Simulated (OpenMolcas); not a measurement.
Ir⁷⁺: multiconfigurational calculation

System: Ir⁷⁺.
Method: state-averaged SS-CASPT2, IPEA shift 0.25, imaginary shift 0.1 hartree, closed shells 4f 5s 5p correlated, active space 2 electrons in the shell 5d, basis ANO-R2, X2C scalar Hamiltonian, spin-orbit coupling by RASSI with atomic mean-field integrals (OpenMolcas).

## The input
```
&GATEWAY
Coord
1

Ir 0.0 0.0 0.0
Basis=ANO-R2
Group=XYZ
NoMove
AngMom=0.0 0.0 0.0
AMFI
&SEWARD
&RASSCF
FileOrb=start.orb
Symmetry=1
Spin=3
nActEl=2 0 0
Inactive=15 19
Ras2=5 0
CIRoot=10 10 1
SDav=10
CIMx=300
Iter=120 100
PrWF=0.3
OrbListing=Nothing
MaxOrb=0
Atom
>>> COPY $Project.JobIph JOB001
&RASSCF
FileOrb=start.orb
Symmetry=1
Spin=1
nActEl=2 0 0
Inactive=15 19
Ras2=5 0
CIRoot=15 15 1
SDav=15
CIMx=300
Iter=120 100
PrWF=0.3
OrbListing=Nothing
MaxOrb=0
Atom
>>> COPY $Project.JobIph JOB002
&RASSI
NrOfJobIphs=2 10 15
1 2 3 4 5 6 7 8 9 10
1 2 3 4 5 6 7 8 9 10 11 12 13 14 15
IphNames
JOB001
JOB002
EJob
SpinOrbit
DIPRint=1.0
SOCoupling=1000.0
Subsets=2
MEES
Property=10
'ANGMOM' 1 'ANGMOM' 2 'ANGMOM' 3 'MLTPL  1' 1 'MLTPL  1' 2 'MLTPL  1' 3
'AMFI' 1 'AMFI' 2 'AMFI' 3 'MLTPL  2' 6
SOProperty=3
'ANGMOM' 1 'ANGMOM' 2 'ANGMOM' 3
>>> COPY JOB001 $Project.JobIph
&CASPT2
Multistate=10 1 2 3 4 5 6 7 8 9 10
Frozen=14 9
IPEA=0.25
Imaginary=0.1
MaxIter=60
WThr=0.0 0.3 0.05
PrWF=0.5
NoMix
>>> COPY JOB002 $Project.JobIph
&CASPT2
Multistate=15 1 2 3 4 5 6 7 8 9 10 11 12 13 14 15
Frozen=14 9
IPEA=0.25
Imaginary=0.1
MaxIter=60
WThr=0.0 0.3 0.05
PrWF=0.5
NoMix
```

The file start.orb holds starting orbitals from an earlier step. A driver script formed the levels outside the program, from RASSI's spin-orbit matrix and the CASPT2 energies (for multi-state variants, the effective Hamiltonian), averaged over the components of each term or state. The log and the time are those of the CASPT2 step.

Hardware: 1 CPU thread, shared host.

## Output (extracts)
```
--- CASPT2 ---
Orbital specifications:
      -----------------------

      Symmetry species                           1   2
                                                ag  au
      Frozen orbitals                           14   9
      Inactive orbitals                          1  10
      Active orbitals                            5   0
      Secondary orbitals                        22  20
      Deleted orbitals                           0   0
      Number of basis functions                 42  39
Type of calculation                        MS-CASPT2
      Fock operator                              state-specific
      IPEA shift                                 0.25
      Real shift                                 0.00
      Imaginary shift                            0.10
      The input orbitals will be transformed to quasi-canonical
Reference energy:      -17812.7689549233
      E2 (Non-variational):      -0.4236171297
      Shift correction:          -0.0000643727
      E2 (Variational):          -0.4236815024
      Total energy:          -17813.1926364257
      Residual norm:              0.0000001130
      Reference weight:           0.95402
      Contributions to the CASPT2 correlation energy
      Active & Virtual Only:         -0.0043070866
      One Inactive Excited:          -0.1028719684
      Two Inactive Excited:          -0.3164380747
Reference energy:      -17812.7689549233
      E2 (Non-variational):      -0.4235022856
      Shift correction:          -0.0000642623
      E2 (Variational):          -0.4235665480
      Total energy:          -17813.1925214712
      Residual norm:              0.0000001125
      Reference weight:           0.95405
      Contributions to the CASPT2 correlation energy
      Active & Virtual Only:         -0.0043018313
      One Inactive Excited:          -0.1027824447
      Two Inactive Excited:          -0.3164180096
::    CASPT2 Root  1     Total energy: -17813.19263643
::    CASPT2 Root  2     Total energy: -17813.19252147
::    CASPT2 Root  3     Total energy: -17813.19393033
::    CASPT2 Root  4     Total energy: -17813.19356820
::    CASPT2 Root  5     Total energy: -17813.19220201
::    CASPT2 Root  6     Total energy: -17813.19308367
::    CASPT2 Root  7     Total energy: -17813.19370518
::    CASPT2 Root  8     Total energy: -17813.13284313
::    CASPT2 Root  9     Total energy: -17813.13284312
::    CASPT2 Root 10     Total energy: -17813.13284315
::    MS-CASPT2 Root  1     Total energy: -17813.19446367
::    MS-CASPT2 Root  2     Total energy: -17813.19386242
::    MS-CASPT2 Root  3     Total energy: -17813.19372065
::    MS-CASPT2 Root  4     Total energy: -17813.19298366
::    MS-CASPT2 Root  5     Total energy: -17813.19254843
::    MS-CASPT2 Root  6     Total energy: -17813.19222841
::    MS-CASPT2 Root  7     Total energy: -17813.19187487
::    MS-CASPT2 Root  8     Total energy: -17813.13283538
::    MS-CASPT2 Root  9     Total energy: -17813.13283234
::    MS-CASPT2 Root 10     Total energy: -17813.13282684
--- CASPT2 ---
Orbital specifications:
      -----------------------

      Symmetry species                           1   2
                                                ag  au
      Frozen orbitals                           14   9
      Inactive orbitals                          1  10
      Active orbitals                            5   0
      Secondary orbitals                        22  20
      Deleted orbitals                           0   0
      Number of basis functions                 42  39
Type of calculation                        MS-CASPT2
      Fock operator                              state-specific
      IPEA shift                                 0.25
      Real shift                                 0.00
      Imaginary shift                            0.10
      The input orbitals will be transformed to quasi-canonical
Reference energy:      -17812.7079000781
      E2 (Non-variational):      -0.4362787416
      Shift correction:          -0.0001058752
      E2 (Variational):          -0.4363846168
      Total energy:          -17813.1442846949
      Residual norm:              0.0000002711
      Reference weight:           0.94910
      Contributions to the CASPT2 correlation energy
      Active & Virtual Only:         -0.0147591480
      One Inactive Excited:          -0.0997381894
      Two Inactive Excited:          -0.3217814042
Reference energy:      -17812.7079000781
      E2 (Non-variational):      -0.4362725248
      Shift correction:          -0.0001058677
      E2 (Variational):          -0.4363783925
      Total energy:          -17813.1442784706
      Residual norm:              0.0000002709
      Reference weight:           0.94910
      Contributions to the CASPT2 correlation energy
      Active & Virtual Only:         -0.0147591513
      One Inactive Excited:          -0.0997304949
      Two Inactive Excited:          -0.3217828787
::    CASPT2 Root  1     Total energy: -17813.14428469
::    CASPT2 Root  2     Total energy: -17813.14427847
::    CASPT2 Root  3     Total energy: -17813.14430843
::    CASPT2 Root  4     Total energy: -17813.14430840
::    CASPT2 Root  5     Total energy: -17813.14428067
::    CASPT2 Root  6     Total energy: -17813.10939638
::    CASPT2 Root  7     Total energy: -17813.11117921
::    CASPT2 Root  8     Total energy: -17813.10909797
::    CASPT2 Root  9     Total energy: -17813.11006095
::    CASPT2 Root 10     Total energy: -17813.11046594
::    CASPT2 Root 11     Total energy: -17813.11039763
::    CASPT2 Root 12     Total energy: -17813.11076394
::    CASPT2 Root 13     Total energy: -17813.11119752
::    CASPT2 Root 14     Total energy: -17813.10925415
::    CASPT2 Root 15     Total energy: -17812.98667070
::    MS-CASPT2 Root  1     Total energy: -17813.14435745
::    MS-CASPT2 Root  2     Total energy: -17813.14431609
::    MS-CASPT2 Root  3     Total energy: -17813.14429438
::    MS-CASPT2 Root  4     Total energy: -17813.14427705
::    MS-CASPT2 Root  5     Total energy: -17813.14427185
::    MS-CASPT2 Root  6     Total energy: -17813.11161739
::    MS-CASPT2 Root  7     Total energy: -17813.11140317
::    MS-CASPT2 Root  8     Total energy: -17813.11083241
::    MS-CASPT2 Root  9     Total energy: -17813.11060063
::    MS-CASPT2 Root 10     Total energy: -17813.11030511
::    MS-CASPT2 Root 11     Total energy: -17813.10986436
::    MS-CASPT2 Root 12     Total energy: -17813.10941256
::    MS-CASPT2 Root 13     Total energy: -17813.10896928
::    MS-CASPT2 Root 14     Total energy: -17813.10875518
::    MS-CASPT2 Root 15     Total energy: -17812.98666816
```

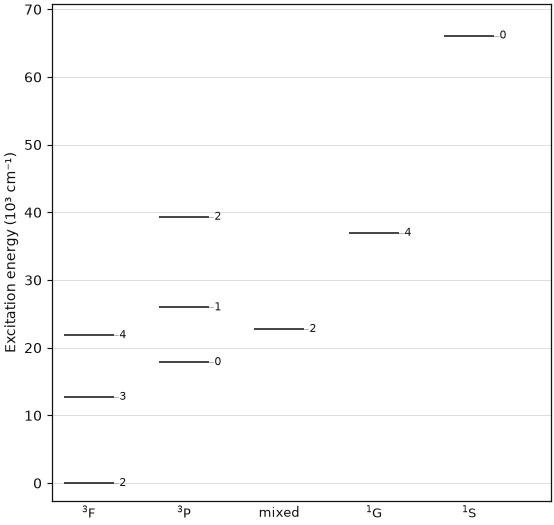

**Figure 1.** Level diagram of Ir⁷⁺ (iridium, Z = 77). The lowest level is 5d² ³F₂. The first excited level, 5d² ³F₃, lies at 12,700 cm⁻¹. The ground term spreads over 21,800 cm⁻¹ in the order J = 2, 3, 4, a normal multiplet. All levels drawn have even parity, so no electric dipole line joins them. The leading LS term holds 81 % of a level on average, 86 % of the ground level. The ground level has g = 0.717. Spin-orbit coupling puts the ground level 15,800 cm⁻¹ below the lowest spin-free term.

| Configuration | Level | E (cm⁻¹) | Landé g |
| --- | --- | --- | --- |
| 5d² | ³F₂ | 0 | 0.717 |
| 5d² | ³F₃ | 12,720 | 1.084 |
| 5d² | ³P₀ | 17,860 | – |
| 5d² | ³F₄ | 21,830 | 1.201 |
| 5d² | J = 2 (even, mixed) | 22,760 | 1.173 |
| 5d² | ³P₁ | 25,940 | 1.501 |
| 5d² | ¹G₄ | 36,950 | 1.050 |
| 5d² | ³P₂ | 39,340 | 1.277 |
| 5d² | ¹S₀ | 66,110 | – |

## Summary

| quantity | value |
| --- | --- |
| outcome | converged; degenerate states are split by up to 461 cm⁻¹ |
| lowest level | 5d² ³F₂ |
| first excited level | 5d² ³F₃, 12,720 cm⁻¹ (measured: 12,672) |
| energy of the lowest spin-free term | −17813.19309 hartree |
| energy of the lowest spin-orbit level | −17813.26486 hartree |
| CASPT2 correlation energy | −0.4241 hartree |
| largest spread among components of a term | 460.8 cm⁻¹ |
| lowest reference weight | 0.948 |
| wall time | 7.2 s |

## Notes

The components of ¹G, which symmetry makes degenerate, are split by 461 cm⁻¹ in CASPT2, and those of 1 more by over 50 cm⁻¹. This is an artefact; the levels of such states rest on averages and are uncertain by about as much. The run is of multi-state type; this report uses its single-state energies. Caveats: only configurations of the active space are included.
